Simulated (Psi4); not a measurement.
# BrCl (bromine chloride): TPSS/def2-TZVPPD

What is the vertical singlet–triplet gap of BrCl (bromine chloride) at TPSS/def2-TZVPPD? 

Program for the calculation: Psi4 1.11.

**Experimental background.**

NIST CCCBDB quotes, for the gas: dipole moment 0.52 D.

How close the calculation comes is told below.

### 1 The structure to begin with

BrCl has 2 atoms, charge 0, and is taken as a singlet. SMILES: `ClBr`. Geometry: the measured bond length.

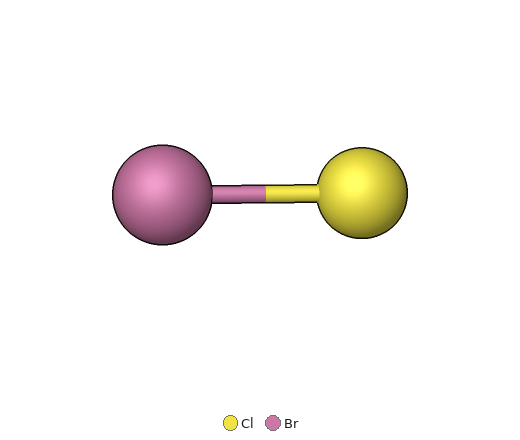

The structure, seen from a chosen angle (chlorine yellow, bromine pink).

### 2 Energy and forces at TPSS/def2-TZVPPD

The input, input.json:

```json
{
 "schema_name": "qcschema_input",
 "schema_version": 1,
 "molecule": {
  "schema_name": "qcschema_molecule",
  "schema_version": 2,
  "symbols": ["Cl", "Br"],
  "geometry": [0.0, 0.0, 0.0, 0.0, 0.0, 4.03657783],
  "molecular_charge": 0,
  "molecular_multiplicity": 1,
  "fix_symmetry": "c1"
 },
 "driver": "gradient",
 "model": {
  "method": "tpss",
  "basis": "def2-TZVPPD"
 },
 "keywords": {
  "reference": "rks",
  "puream": true,
  "e_convergence": 1e-09,
  "d_convergence": 1e-08,
  "scf_type": "pk",
  "dft_radial_points": 99,
  "dft_spherical_points": 590
 }
}
```

Started as:

```bash
$ psi4 --qcschema input.json -n 1 --memory 1600MB
```

stdout:

```text
[...]
  Running in c1 symmetry.
[...]
  Nuclear repulsion =  147.402087872042841
[...]
  Multiplicity = 1
[...]
  Nalpha       = 26
  Nbeta        = 26
[...]
    Number of basis functions: 108
[...]
   @RKS iter   1: -3033.94798268201612   -1.11957e+00   1.45473e-02 DIIS/ADIIS
[...]
   @RKS iter  11: -3034.27922085799082   -1.36424e-12   1.79778e-09 DIIS
[...]
    Orbital Energies [Eh]
    ---------------------
    Doubly Occupied:
       1A   -481.781756     2A   -101.035477     3A    -61.997539
       4A    -55.834446     5A    -55.827754     6A    -55.827754
       7A     -9.283639     8A     -8.527448     9A     -7.066360
      10A     -7.051559    11A     -7.051559    12A     -6.378159
      13A     -6.358014    14A     -6.358014    15A     -2.542667
      16A     -2.537604    17A     -2.537604    18A     -2.522736
      19A     -2.522736    20A     -0.837437    21A     -0.698409
      22A     -0.422762    23A     -0.352916    24A     -0.352916
      25A     -0.263911    26A     -0.263911
[...]
  @RKS Final Energy: -3034.27922085799082
   => Energetics <=
    Nuclear Repulsion Energy =            147.4020878720428414
    One-Electron Energy =               -4509.9369812453242048
    Two-Electron Energy =                1447.7101590948607281
    DFT Exchange-Correlation Energy =    -119.4544865795701725
    Empirical Dispersion Energy =           0.0000000000000000
    VV10 Nonlocal Energy =                  0.0000000000000000
    Total Energy =                      -3034.2792208579908220
[...]
 Multipole Moments:
 ------------------------------------------------------------------------------------
     Multipole            Electronic (a.u.)      Nuclear  (a.u.)        Total (a.u.)
 ------------------------------------------------------------------------------------
 L = 1.  Multiply by 2.5417464519 to convert [e a0] to [Debye]
 Dipole X            :          0.0000000            0.0000000            0.0000000
 Dipole Y            :          0.0000000            0.0000000            0.0000000
 Dipole Z            :          4.3399982           -4.1717849            0.1682133
 Magnitude           :                                                    0.1682133
[...]
  -Total Gradient:
     Atom            X                  Y                   Z
    ------   -----------------  -----------------  -----------------
       1       -0.000000000000    -0.000000000001     0.007500120343
       2        0.000000000001     0.000000000002    -0.007507091579
[...]
```

The result, in JSON:

```text
{
 "driver": "gradient",
 "model": {
  "method": "tpss",
  "basis": "def2-TZVPPD"
 },
 "success": true,
 "return_result": [-1.9284664165868315e-13, -1.2047723165058762e-12, 0.007500120342555677, 7.777103091203697e-13, 1.5528617428607565e-12, -0.0075070915791399795],
 "properties": {
  "calcinfo_nbasis": 108,
  "calcinfo_nmo": 108,
  "calcinfo_nalpha": 26,
  "calcinfo_nbeta": 26,
  "calcinfo_natom": 2,
  "nuclear_repulsion_energy": 147.40208787204284,
  "return_energy": -3034.279220857991,
  "return_gradient": [-1.9284664165868315e-13, -1.2047723165058762e-12, 0.007500120342555677, 7.777103091203697e-13, 1.5528617428607565e-12, -0.0075070915791399795],
  "scf_one_electron_energy": -4509.936981245324,
  "scf_two_electron_energy": 1447.7101590948607,
  "scf_xc_energy": -119.45448657957017,
  "scf_dipole_moment": [2.8136663975116474e-10, 5.570857865314324e-10, 0.1682132718458469],
  "scf_total_energy": -3034.279220857991,
  "scf_total_gradient": [-1.9284664165868315e-13, -1.2047723165058762e-12, 0.007500120342555677, 7.777103091203697e-13, 1.5528617428607565e-12, -0.0075070915791399795],
  "scf_iterations": 11
 }
}
```

Run time: 19 s. Hardware: 1 thread of Intel Xeon 6975P-C (Granite Rapids), shared host; peak memory 0.6 GiB.

### 3 The triplet: the energy at UTPSS/def2-TZVPPD

The input, run.py:

```python
import psi4

psi4.set_memory('1600 MB')
psi4.set_num_threads(1)
psi4.core.set_output_file('psi4.out', False)

m = psi4.geometry("""
0 3
Cl     0.000000     0.000000     0.000000
Br     0.000000     0.000000     2.136065
symmetry c1
no_reorient
no_com
""")

options = {'basis': 'def2-TZVPPD', 'reference': 'uks', 'puream': True, 'e_convergence': 1e-09, 'd_convergence': 1e-08, 'scf_type': 'pk', 'dft_radial_points': 99, 'dft_spherical_points': 590, 'maxiter': 100}
psi4.set_options(options)

result, w = psi4.energy('TPSS', return_wfn=True)
psi4.oeprop(w, 'MAYER_INDICES', 'WIBERG_LOWDIN_INDICES', 'DIPOLE')
print('E =', round(result, 9))
```

Started as:

```bash
$ python run.py
```

psi4.out:

```text
[...]
  Running in c1 symmetry.
[...]
  Nuclear repulsion =  147.402087646513593
[...]
  Multiplicity = 3
[...]
  Nalpha       = 27
  Nbeta        = 25
[...]
    Number of basis functions: 108
[...]
   @UKS iter   1: -3033.84404321592228   -1.01563e+00   1.47016e-02 ADIIS/DIIS
[...]
   @UKS iter  13: -3034.18990875252666   -2.27374e-12   2.26982e-09 DIIS
[...]
   @S^2 Observed:                2.003462199E+00
[...]
    Orbital Energies [Eh]
    ---------------------
    Alpha Occupied:
       1A   -481.780833     2A   -101.025674     3A    -61.996464
       4A    -55.831269     5A    -55.830692     6A    -55.826471
       7A     -9.275396     8A     -8.528579     9A     -7.053253
      10A     -7.052965    11A     -7.042195    12A     -6.371035
      13A     -6.369812    14A     -6.357832    15A     -2.541417
      16A     -2.541164    17A     -2.532152    18A     -2.531282
      19A     -2.528576    20A     -0.847902    21A     -0.719320
      22A     -0.428352    23A     -0.383931    24A     -0.357455
      25A     -0.300641    26A     -0.271147    27A     -0.175266
    Alpha Virtual:
[...]
  @UKS Final Energy: -3034.18990875252666
   => Energetics <=
    Nuclear Repulsion Energy =            147.4020876465135927
    One-Electron Energy =               -4509.9628613869026594
    Two-Electron Energy =                1447.8462273363479653
    DFT Exchange-Correlation Energy =    -119.4753623484857172
    Empirical Dispersion Energy =           0.0000000000000000
    VV10 Nonlocal Energy =                  0.0000000000000000
    Total Energy =                      -3034.1899087525266623
  UHF NO Occupations:
  HONO-2 :   25  A 1.9994633
  HONO-1 :   26  A 1.0000000
[...]
 Multipole Moments:
 ------------------------------------------------------------------------------------
     Multipole            Electronic (a.u.)      Nuclear  (a.u.)        Total (a.u.)
 ------------------------------------------------------------------------------------
 L = 1.  Multiply by 2.5417464519 to convert [e a0] to [Debye]
 Dipole X            :         -0.0000000            0.0000000           -0.0000000
 Dipole Y            :          0.0000000            0.0000000            0.0000000
 Dipole Z            :       -141.1327137          141.2802243            0.1475106
 Magnitude           :                                                    0.1475106
[...]
```

Standard output:

```text
E = -3034.189908753
```

Wall time 20 s (1 thread of Intel Xeon 6975P-C (Granite Rapids), shared host); peak memory 0.6 GiB.

### 4 What came out

At TPSS/def2-TZVPPD:

| quantity | value |
| --- | --- |
| singlet: total energy | -3034.27922 Eh |
| singlet: dipole moment | 0.43 D |
| singlet: HOMO energy | -7.18 eV |
| singlet: LUMO energy | -4.32 eV |
| singlet: HOMO–LUMO gap | 2.87 eV |
| singlet: largest force on an atom | 0.386 eV/Å |
| triplet: total energy | -3034.18991 Eh |
| triplet: dipole moment | 0.37 D |
| triplet: HOMO energy (highest over α and β) | -4.77 eV |
| triplet: ⟨S²⟩ | 2.003 |
| vertical energy of the triplet above the singlet | 2.430 eV |

**Reading.** At this shape the triplet lies 2.43 eV (56 kcal/mol) above the singlet. The largest force (singlet) is 0.39 eV/Å: the shape isn't a stationary point for this species at this level. At TPSS/def2-TZVPPD: Experiment gives 0.52 D for the dipole moment (NIST CCCBDB), so the computed value is 0.09 D (18 %) too low.
